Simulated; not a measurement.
# Electron bands of AgCl

AgCl in the orthorhombic space group Cmcm, with a = 3.663 Å, b = 10.629 Å and c = 3.767 Å. The bands below were taken from an LDA calculation by the program (a plane-wave cutoff of 420 eV and 10 × 10 × 10 k-points). Dots are the computed points. Zero is the top of the valence band.

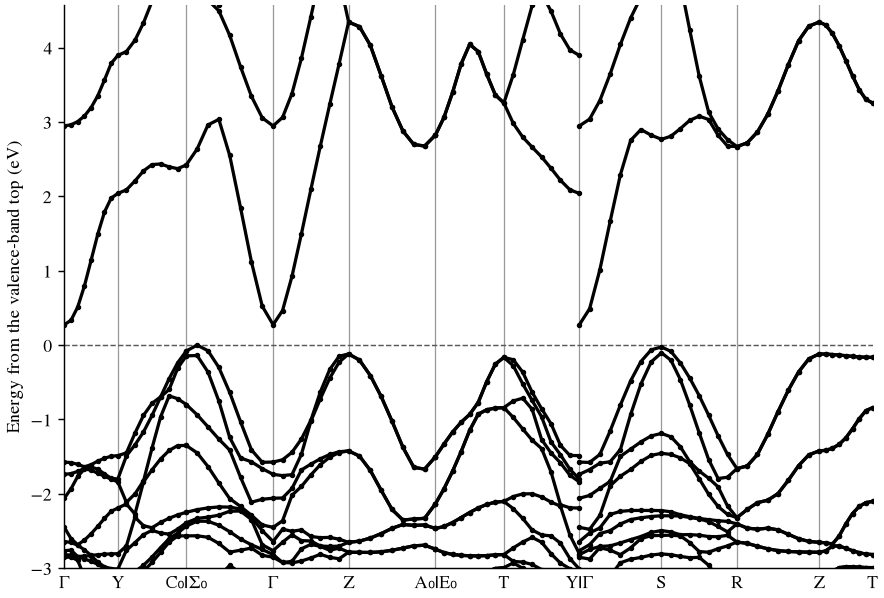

Along this path the valence-band top lies between Σ₀ and Γ (about 12 % of the way from Σ₀) and the conduction-band bottom at Γ. The gap between them is 0.27 eV and indirect; the smallest vertical gap is 1.85 eV, at Γ. LDA as a rule gives too small a gap, so the measured one is probably larger. The run leaves out spin–orbit coupling, which splits some of these bands by up to a few tenths of an eV. AgCl normally takes another structure (Fm3̄m).

What the underlying runs cost (LDA, AgCl, 4 atoms, k-mesh 10×10×10, cutoff 420 eV), all on 2 threads of Intel Xeon Platinum 8488C (Sapphire Rapids), shared host:

| run | dense mesh | wall time |
| --- | --- | --- |
| cell relaxation | – | 41 s |
| SCF, dense-mesh levels and bands, from a saved state | 14×14×12 | 20 s |
